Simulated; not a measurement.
# NaGe+ (triplet): correlated methods under varied settings

Aim: run NaGe+ (triplet) at one geometry under a spread of methods and options, and see what each costs and gives.

Method: the settings change from run to run; program: unnamed code, Gaussian basis.

38 further runs of the same task are left out: 12 for a known fault of the program, 9 that didn't finish, 17 set aside as unsound or not needed.

### 1 The geometry

The geometry is a PBE0/def2-TZVP stationary point (not a proven minimum) of the parent state, kept for this charge and spin. No spin-orbit coupling is included. The filled d shell of Ge may be among the frozen orbitals whatever the setting's name suggests; the logs give the count.

2 atoms, charge 1, spin multiplicity 3.

Atoms are counted from 1 here; the program's logs count them from 0.

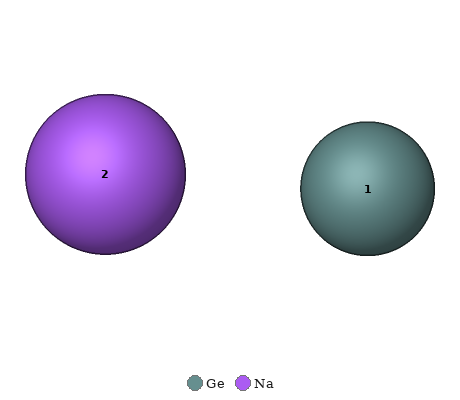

The structure; germanium teal, sodium purple; atoms are numbered from 1 in the order of the file.

### 2 CCSDT/6-31G*

in.yaml

```yaml
crystal:
  periodic: [false, false, false]
  atoms:
    - {symbol: Ge, position_ang: [0.000000, 0.000000, 0.000000]}
    - {symbol: Na, position_ang: [0.000000, 0.000000, 2.818200]}
basis:
  gaussian: {orbitals: "6-31G*"}
total_charge: 1
magnetization: {spin_polarized: true, initial_magnetization: 2}
hamiltonian: {xc: {name: PBE0}}
correlation: {method: ccsdt, electrons: outside_noble_gas}
scf: {lower_state_search: off}
output: {forces: true}
```

On the command line:

```console
dft run in.yaml --threads 1 --pin off --events-out ev --progress --plain --max-ram 2393MiB
```

The log of the run, cut to the lines that bear on the results:

```text
Functional definition: PBE0
  name "PBE0"
  cite "Adamo & Barone, J. Chem. Phys. 110, 6158 (1999) doi:10.1063/1.478522"
  cite "Perdew, Burke & Ernzerhof, Phys. Rev. Lett. 77, 3865 (1996) doi:10.1103/PhysRevLett.77.3865"
  parent pbe
[...]
795 factors; integrals over basis functions are off by at most 1.8e-7 eV
[...]
mean field -60909.10946781 eV, -2238.3684872648 hartree, gradient 8.3e-6 eV, S^2 2.002832; 0 other end points of the search recorded, 0 dependent functions left out
19 core orbitals not correlated: weight in the atoms' cores, before any rotation towards them, 1.000 or more for the frozen orbitals, at most 0.000 for the correlated occupied ones
reference -60863.68616028 eV, -2236.6992115019 hartree; 3, 1 occupied and 32, 34 virtual orbitals, 795 factors
second order -1.12999143 eV of doubles, -0.05260076 eV of singles
cycle   1  -1.47487763 eV  change   -2.9e-1 eV  update   5.1e-2
[...]
cycle  13  -1.63213549 eV  change   -2.7e-7 eV  update   3.2e-7
[...]
Total energy: -60865.31829577 eV, -2236.7591913750 hartree
Atom 0 at     0.000000     0.000000     0.000000 Å, force    -0.000000    -0.000000    -0.765663 eV/Å
Atom 1 at     0.000000     0.000000     2.818200 Å, force     0.000000    -0.000000     0.765663 eV/Å
Dipole moment:     0.000000    -0.000000     1.568869 e Å
Checks for a lower state left out: starts, cluster_reference, orbital_swaps, neighbouring_geometries, increment
```

Wall time 13 s (1 thread of Intel Xeon Platinum 8488C, shared host); peak memory 0.26 GiB.

From the report: ⟨S²⟩ of the determinant 2.003 (pure triplet: 2.00); correlation -1.6321 eV; T1 0.019; largest double amplitude 0.08. The orbitals are Kohn-Sham ones, so correlation energy and T1 don't compare with those on Hartree-Fock orbitals.

### 3 BCCD on UHF/6-31G

in.yaml

```yaml
crystal:
  periodic: [false, false, false]
  atoms:
    - {symbol: Ge, position_ang: [0.000000, 0.000000, 0.000000]}
    - {symbol: Na, position_ang: [0.000000, 0.000000, 2.818200]}
basis:
  gaussian: {orbitals: 6-31G}
total_charge: 1
magnetization: {spin_polarized: true, initial_magnetization: 2}
correlation: {method: bccd, electrons: outside_noble_gas}
```

The command is unchanged.

The log of the run, cut to the lines that bear on the results:

```text
Functional definition: HF
  name "HF"
  cite "Fock, Z. Phys. 61, 126 (1930) doi:10.1007/BF01340294"
  parent pbe
[...]
384 factors; integrals over basis functions are off by at most 2.4e-4 eV
[...]
mean field -60862.58357971 eV, -2236.6586924136 hartree, gradient 8.2e-6 eV, S^2 2.002084; 8 other end points of the search recorded, 0 dependent functions left out
determinant -60862.58357971 eV, -2236.6586924136 hartree, with singles and doubles -60863.30848657 eV, -2236.6853322492 hartree
determinant -60861.91688101 eV, -2236.6341916882 hartree, with singles and doubles -60862.60723062 eV, -2236.6595615683 hartree
19 core orbitals not correlated: weight in the atoms' cores, before any rotation towards them, 1.000 or more for the frozen orbitals, at most 0.000 for the correlated occupied ones
reference -60862.58357971 eV, -2236.6586924136 hartree; 3, 1 occupied and 20, 22 virtual orbitals, 384 factors
second order -0.49586775 eV of doubles, -0.00000000 eV of singles
cycle   1  -0.72523945 eV  change   -5.1e-2 eV  update   1.2e-2
[...]
cycle   8  -0.73063552 eV  change   -2.3e-6 eV  update   4.4e-6
Total energy: -60863.31421523 eV, -2236.6855427737 hartree
```

Run time: 1.8 s. Hardware: 1 thread of Intel Xeon Platinum 8488C, shared host.

From the report: ⟨S²⟩ of the determinant 2.002 (pure triplet: 2.00); correlation -0.7306 eV; largest double amplitude 0.09.

### 4 BCCD(T)/6-31G

Changes to in.yaml since step 3:

```diff
@@ -9,2 +9,4 @@
 magnetization: {spin_polarized: true, initial_magnetization: 2}
-correlation: {method: bccd, electrons: outside_noble_gas}
+hamiltonian: {xc: {name: r2SCAN}, pseudopotentials: {relativity: none}}
+correlation: {method: bccd_t, electrons: outside_noble_gas}
+scf: {lower_state_search: full}
```

Same command.

The log of the run, cut to the lines that bear on the results:

```text
Functional definition: r2SCAN
  name "r2SCAN"
  cite "Furness, Kaplan, Ning, Perdew & Sun, J. Phys. Chem. Lett. 11, 8208 (2020) doi:10.1021/acs.jpclett.0c02405"
  cite "Furness, Kaplan, Ning, Perdew & Sun, J. Phys. Chem. Lett. 11, 9248 (2020) doi:10.1021/acs.jpclett.0c03077"
  parent r2scan
[...]
384 factors; integrals over basis functions are off by at most 2.4e-4 eV
[...]
mean field -60915.44376371 eV, -2238.6012683457 hartree, gradient 7.2e-6 eV, S^2 2.000897; 12 other end points of the search recorded, 0 dependent functions left out
19 core orbitals not correlated: weight in the atoms' cores, before any rotation towards them, 1.000 or more for the frozen orbitals, at most 0.000 for the correlated occupied ones
reference -60862.45280784 eV, -2236.6538866360 hartree; 3, 1 occupied and 20, 22 virtual orbitals, 384 factors
second order -0.50986941 eV of doubles, -0.04559936 eV of singles
cycle   1  -0.70560605 eV  change   -1.5e-1 eV  update   3.9e-2
[...]
cycle   9  -0.78776257 eV  change   -2.0e-7 eV  update   1.7e-6
perturbative correction -0.00531224 eV, -0.0001952214 hartree
Total energy: -60863.24588266 eV, -2236.6830315978 hartree
```

It took 9.5 s on 1 thread of Intel Xeon Platinum 8488C, shared host.

From the report: ⟨S²⟩ of the determinant 2.001 (pure triplet: 2.00); correlation -0.7931 eV; largest double amplitude 0.09.

### 5 CCSD(T)/def2-mTZVP

in.yaml

```yaml
crystal:
  periodic: [false, false, false]
  atoms:
    - {symbol: Ge, position_ang: [0.000000, 0.000000, 0.000000]}
    - {symbol: Na, position_ang: [0.000000, 0.000000, 2.818200]}
basis:
  gaussian: {orbitals: def2-mTZVP}
total_charge: 1
magnetization: {spin_polarized: true, initial_magnetization: 2}
hamiltonian: {xc: {name: r2SCAN}}
correlation: {method: ccsd_t, electrons: valence}
scf: {lower_state_search: off}
```

The command is unchanged.

The log of the run, cut to the lines that bear on the results:

```text
Functional definition: r2SCAN
  name "r2SCAN"
  cite "Furness, Kaplan, Ning, Perdew & Sun, J. Phys. Chem. Lett. 11, 8208 (2020) doi:10.1021/acs.jpclett.0c02405"
  cite "Furness, Kaplan, Ning, Perdew & Sun, J. Phys. Chem. Lett. 11, 9248 (2020) doi:10.1021/acs.jpclett.0c03077"
  parent r2scan
[...]
498 factors; integrals over basis functions are off by at most 3.1e-4 eV
[...]
mean field -60925.45704677 eV, -2238.9692497110 hartree, gradient 1.8e-6 eV, S^2 2.003882; 0 other end points of the search recorded, 0 dependent functions left out
10 core orbitals not correlated: weight in the atoms' cores, before any rotation towards them, 1.000 or more for the frozen orbitals, at most 0.000 for the correlated occupied ones
reference -60871.43284246 eV, -2236.9838968214 hartree; 12, 10 occupied and 28, 30 virtual orbitals, 498 factors
second order -6.67089434 eV of doubles, -0.29625059 eV of singles
cycle   1  -6.62030606 eV  change    3.3e-1 eV  update   6.7e-2
[...]
cycle   8  -6.91192144 eV  change   -1.7e-5 eV  update   2.6e-5
perturbative correction -0.20578934 eV, -0.0075626189 hartree
Total energy: -60878.55055325 eV, -2237.2454678682 hartree
Checks for a lower state left out: stability, starts, cluster_reference, orbital_swaps, neighbouring_geometries, increment
```

It took 3 s on 1 thread of Intel Xeon Platinum 8488C, shared host.

From the report: ⟨S²⟩ of the determinant 2.004 (pure triplet: 2.00); correlation -7.1177 eV; T1 0.009; largest double amplitude 0.08. The orbitals are Kohn-Sham ones, so correlation energy and T1 don't compare with those on Hartree-Fock orbitals.

### 6 CCSD(T) on ROHF/aug-cc-pVDZ

in.yaml

```yaml
crystal:
  periodic: [false, false, false]
  atoms:
    - {symbol: Ge, position_ang: [0.000000, 0.000000, 0.000000]}
    - {symbol: Na, position_ang: [0.000000, 0.000000, 2.818200]}
basis:
  gaussian: {orbitals: aug-cc-pVDZ}
total_charge: 1
magnetization: {spin_polarized: false, initial_magnetization: 2}
correlation: {method: ccsd_t, electrons: outside_noble_gas}
scf: {lower_state_search: off}
```

The command is unchanged.

The log of the run, cut to the lines that bear on the results:

```text
Functional definition: HF
  name "HF"
  cite "Fock, Z. Phys. 61, 126 (1930) doi:10.1007/BF01340294"
  parent pbe
[...]
663 factors; integrals over basis functions are off by at most 5.3e-4 eV
[...]
mean field -60871.08835362 eV, -2236.9712370899 hartree, gradient 2.7e-6 eV, S^2 2.000000; 0 other end points of the search recorded, 0 dependent functions left out
19 core orbitals not correlated: weight in the atoms' cores, before any rotation towards them, 1.000 or more for the frozen orbitals, at most 0.000 for the correlated occupied ones
reference -60871.08835362 eV, -2236.9712370899 hartree; 3, 1 occupied and 41, 43 virtual orbitals, 663 factors
second order -1.14908386 eV of doubles, -0.05375361 eV of singles
cycle   1  -1.51172165 eV  change   -3.1e-1 eV  update   5.1e-2
[...]
cycle  11  -1.64010655 eV  change   -7.9e-8 eV  update   5.2e-7
perturbative correction -0.02856460 eV, -0.0010497297 hartree
Total energy: -60872.75702477 eV, -2237.0325596236 hartree
Checks for a lower state left out: stability, starts, cluster_reference, orbital_swaps, neighbouring_geometries, increment
```

Run time: 1.4 s. Hardware: 1 thread of Intel Xeon Platinum 8488C, shared host.

From the report: correlation -1.6687 eV; T1 0.021; largest double amplitude 0.08.

### 7 MP2 on UHF/6-31G*

in.yaml

```yaml
crystal:
  periodic: [false, false, false]
  atoms:
    - {symbol: Ge, position_ang: [0.000000, 0.000000, 0.000000]}
    - {symbol: Na, position_ang: [0.000000, 0.000000, 2.818200]}
basis:
  gaussian: {orbitals: "6-31G*"}
total_charge: 1
magnetization: {spin_polarized: true, initial_magnetization: 2}
correlation: {method: mp2, electrons: outside_noble_gas}
output: {forces: true}
```

The command is unchanged.

The log of the run, cut to the lines that bear on the results:

```text
Functional definition: HF
  name "HF"
  cite "Fock, Z. Phys. 61, 126 (1930) doi:10.1007/BF01340294"
  parent pbe
[...]
469 factors; integrals over basis functions are off by at most 9.2e-4 eV
[...]
mean field -60863.95784735 eV, -2236.7091958176 hartree, gradient 4.1e-6 eV, S^2 2.009081; 10 other end points of the search recorded, 0 dependent functions left out
19 core orbitals not correlated: weight in the atoms' cores, before any rotation towards them, 1.000 or more for the frozen orbitals, at most 0.000 for the correlated occupied ones
reference -60863.95784735 eV, -2236.7091958176 hartree; 3, 1 occupied and 32, 34 virtual orbitals, 469 factors
second order -1.10540670 eV of doubles, -0.00000000 eV of singles
[...]
Total energy: -60865.06325405 eV, -2236.7498187646 hartree
Atom 0 at     0.000000     0.000000     0.000000 Å, force    -0.000000    -0.000000    -0.765044 eV/Å
Atom 1 at     0.000000     0.000000     2.818200 Å, force     0.000000     0.000000     0.765044 eV/Å
Dipole moment:    -0.000000    -0.000000     1.570300 e Å
```

Wall time 3.2 s (1 thread of Intel Xeon Platinum 8488C, shared host).

From the report: ⟨S²⟩ of the determinant 2.009 (pure triplet: 2.00).

### 8 BCCD on UHF/aug-cc-pVDZ

in.yaml

```yaml
crystal:
  periodic: [false, false, false]
  atoms:
    - {symbol: Ge, position_ang: [0.000000, 0.000000, 0.000000]}
    - {symbol: Na, position_ang: [0.000000, 0.000000, 2.818200]}
basis:
  gaussian: {orbitals: aug-cc-pVDZ}
total_charge: 1
magnetization: {spin_polarized: true, initial_magnetization: 2}
correlation: {method: bccd, electrons: outside_noble_gas}
scf: {omitted_lower_state_checks: [cluster_reference]}
output: {forces: true}
```

Same command.

The log of the run, cut to the lines that bear on the results:

```text
Functional definition: HF
  name "HF"
  cite "Fock, Z. Phys. 61, 126 (1930) doi:10.1007/BF01340294"
  parent pbe
[...]
663 factors; integrals over basis functions are off by at most 5.3e-4 eV
[...]
mean field -60871.18483045 eV, -2236.9747825481 hartree, gradient 1.3e-6 eV, S^2 2.010261; 10 other end points of the search recorded, 0 dependent functions left out
19 core orbitals not correlated: weight in the atoms' cores, before any rotation towards them, 1.000 or more for the frozen orbitals, at most 0.000 for the correlated occupied ones
reference -60871.18483045 eV, -2236.9747825481 hartree; 3, 1 occupied and 41, 43 virtual orbitals, 663 factors
second order -1.11661691 eV of doubles, -0.00000000 eV of singles
cycle   1  -1.42040321 eV  change   -3.0e-1 eV  update   5.1e-2
[...]
cycle  12  -1.55394457 eV  change   -1.5e-8 eV  update   2.8e-7
[...]
Total energy: -60872.73877502 eV, -2237.0318889577 hartree
Atom 0 at     0.000000     0.000000     0.000000 Å, force    -0.000000    -0.000000    -0.847922 eV/Å
Atom 1 at     0.000000     0.000000     2.818200 Å, force     0.000000     0.000000     0.847922 eV/Å
Dipole moment:    -0.000000     0.000000     1.551933 e Å
Checks for a lower state left out: cluster_reference
```

Wall time 7.5 s (1 thread of Intel Xeon Platinum 8488C, shared host); peak memory 0.25 GiB.

From the report: ⟨S²⟩ of the determinant 2.010 (pure triplet: 2.00); correlation -1.5539 eV; largest double amplitude 0.08.

### 9 CCSD on UHF/cc-pVDZ

in.yaml

```yaml
crystal:
  periodic: [false, false, false]
  atoms:
    - {symbol: Ge, position_ang: [0.000000, 0.000000, 0.000000]}
    - {symbol: Na, position_ang: [0.000000, 0.000000, 2.818200]}
basis:
  gaussian: {orbitals: cc-pVDZ}
total_charge: 1
magnetization: {spin_polarized: true, initial_magnetization: 2}
hamiltonian: {pseudopotentials: {relativity: none}}
correlation: {method: ccsd, electrons: valence}
scf: {lower_state_search: off}
```

Launched as before.

The log of the run, cut to the lines that bear on the results:

```text
Functional definition: HF
  name "HF"
  cite "Fock, Z. Phys. 61, 126 (1930) doi:10.1007/BF01340294"
  parent pbe
[...]
496 factors; integrals over basis functions are off by at most 4.2e-4 eV
[...]
mean field -60871.15070383 eV, -2236.9735284179 hartree, gradient 3.3e-6 eV, S^2 2.009103; 0 other end points of the search recorded, 0 dependent functions left out
10 core orbitals not correlated: weight in the atoms' cores, before any rotation towards them, 1.000 or more for the frozen orbitals, at most 0.000 for the correlated occupied ones
reference -60871.15070383 eV, -2236.9735284179 hartree; 12, 10 occupied and 23, 25 virtual orbitals, 496 factors
second order -1.55650464 eV of doubles, -0.00000000 eV of singles
cycle   1  -1.84256315 eV  change   -2.9e-1 eV  update   5.2e-2
[...]
cycle   8  -1.98990553 eV  change   -2.5e-5 eV  update   2.0e-5
Total energy: -60873.14060936 eV, -2237.0466560973 hartree
Checks for a lower state left out: stability, starts, cluster_reference, orbital_swaps, neighbouring_geometries, increment
```

Wall time 0.96 s (1 thread of Intel Xeon Platinum 8488C, shared host).

From the report: ⟨S²⟩ of the determinant 2.009 (pure triplet: 2.00); correlation -1.9899 eV; T1 0.005; largest double amplitude 0.08.

### 10 CCSD/pcseg-2

in.yaml

```yaml
crystal:
  periodic: [false, false, false]
  atoms:
    - {symbol: Ge, position_ang: [0.000000, 0.000000, 0.000000]}
    - {symbol: Na, position_ang: [0.000000, 0.000000, 2.818200]}
basis:
  gaussian: {orbitals: pcseg-2}
total_charge: 1
magnetization: {spin_polarized: true, initial_magnetization: 2}
hamiltonian: {xc: {name: PBE0}}
correlation: {method: ccsd, electrons: outside_noble_gas}
accuracy: high
scf: {lower_state_search: light}
output: {forces: true}
```

The command is unchanged.

The log of the run, cut to the lines that bear on the results:

```text
Functional definition: PBE0
  name "PBE0"
  cite "Adamo & Barone, J. Chem. Phys. 110, 6158 (1999) doi:10.1063/1.478522"
  cite "Perdew, Burke & Ernzerhof, Phys. Rev. Lett. 77, 3865 (1996) doi:10.1103/PhysRevLett.77.3865"
  parent pbe
[...]
855 factors; integrals over basis functions are off by at most 4.7e-9 eV
[...]
mean field -60918.06968748 eV, -2238.6977692640 hartree, gradient 3.6e-9 eV, S^2 2.003262; 2 other end points of the search recorded, 0 dependent functions left out
19 core orbitals not correlated: weight in the atoms' cores, before any rotation towards them, 1.000 or more for the frozen orbitals, at most 0.000 for the correlated occupied ones
reference -60871.87173019 eV, -2237.0000256480 hartree; 3, 1 occupied and 40, 42 virtual orbitals, 855 factors
second order -1.37607991 eV of doubles, -0.06037200 eV of singles
cycle   1  -1.71264814 eV  change   -2.8e-1 eV  update   4.8e-2
[...]
cycle  20  -1.82515049 eV  change  -1.0e-10 eV  update  4.1e-10
[...]
Total energy: -60873.69688068 eV, -2237.0670986914 hartree
Atom 0 at     0.000000     0.000000     0.000000 Å, force    -0.000000    -0.000000    -0.782914 eV/Å
Atom 1 at     0.000000     0.000000     2.818200 Å, force    -0.000000     0.000000     0.782914 eV/Å
Dipole moment:    -0.000000     0.000000     1.560642 e Å
```

It took 16 s on 1 thread of Intel Xeon Platinum 8488C, shared host; peak memory 0.26 GiB.

From the report: ⟨S²⟩ of the determinant 2.003 (pure triplet: 2.00); correlation -1.8252 eV; T1 0.022; largest double amplitude 0.08. The orbitals are Kohn-Sham ones, so correlation energy and T1 don't compare with those on Hartree-Fock orbitals.

### 11 All runs side by side

Where basis and cores are those of an earlier FCI/aug-cc-pVDZ run (-60872.7676 eV), and the state is the same kind, the miss against it is given.

| level | correlated | functions | energy (eV) | from FCI (meV) | time |
| --- | --- | --- | --- | --- | --- |
| CCSDT/6-31G* (on PBE0 orbitals) | outside noble gas | 54 | -60865.3183 |  | 13 s |
| BCCD on UHF/6-31G | outside noble gas | 42 | -60863.3142 |  | 1.8 s |
| BCCD(T)/6-31G (on r2SCAN orbitals) | outside noble gas | 42 | -60863.2459 |  | 9.5 s |
| CCSD(T)/def2-mTZVP (on r2SCAN orbitals) | valence | 50 | -60878.5506 |  | 3 s |
| CCSD(T) on ROHF/aug-cc-pVDZ | outside noble gas | 63 | -60872.7570 | 10.5 | 1.4 s |
| MP2 on UHF/6-31G* | outside noble gas | 54 | -60865.0633 |  | 3.2 s |
| BCCD on UHF/aug-cc-pVDZ | outside noble gas | 63 | -60872.7388 | 28.8 | 7.5 s |
| CCSD on UHF/cc-pVDZ | valence | 45 | -60873.1406 |  | 0.96 s |
| CCSD/pcseg-2 (on PBE0 orbitals) | outside noble gas | 62 | -60873.6969 |  | 16 s |

### 12 Results

| quantity | value |
| --- | --- |
| runs | 9 |
| quickest | CCSD on UHF/cc-pVDZ, 0.96 s |
| slowest | CCSD/pcseg-2 (on PBE0 orbitals), 16 s |

**Reading.** Total energies in different bases, with other cores or another treatment of relativity can't be set against each other. CCSD/pcseg-2 (on PBE0 orbitals) took 16 times as long as CCSD on UHF/cc-pVDZ; the jobs differ in more than the method. Among the correlated runs with a miss given, it spans +11 to +29 meV.
